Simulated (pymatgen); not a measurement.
# SiO₂: powder lines when the lattice is scaled

SiO₂ (space group P4/n, No. 85); a = 11.772 Å and c = 4.375 Å (computed by DFT). Kinematic patterns for Co Kα radiation (1.7903 Å), computed for this cell and for copies with all axes scaled by −2.0 % and +1.0 %.

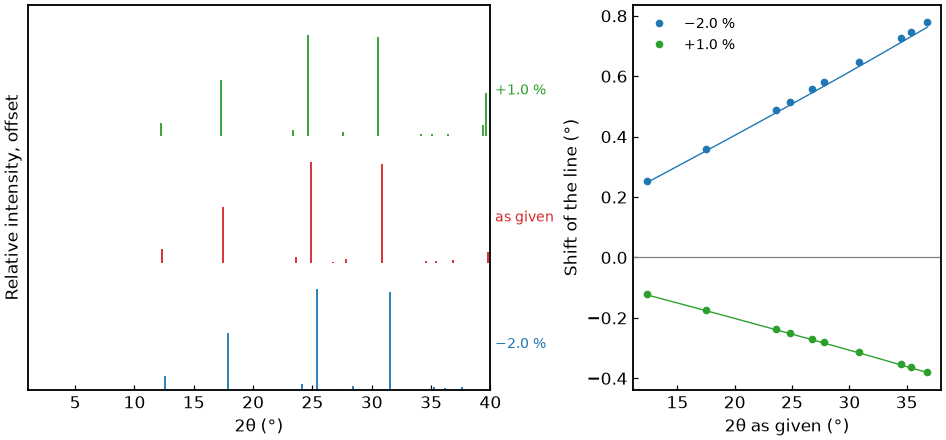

When every axis shrinks by 2.0 %, (110) at 12.35° moves by 0.25° and (131) at 36.81° by 0.78°. Differentiating Bragg's law gives Δ(2θ) = −2 tan θ · Δd/d (the curves on the right), so the same strain shifts lines at high angles most. That's why lattice constants are best taken from them. SiO₂ normally takes another structure (P3₁21).

Wall times of the underlying runs (pymatgen, X-ray powder pattern, SiO2): 3 runs, 3.1 to 5.8 s each, on 1 thread of Arm Neoverse N1, shared host.
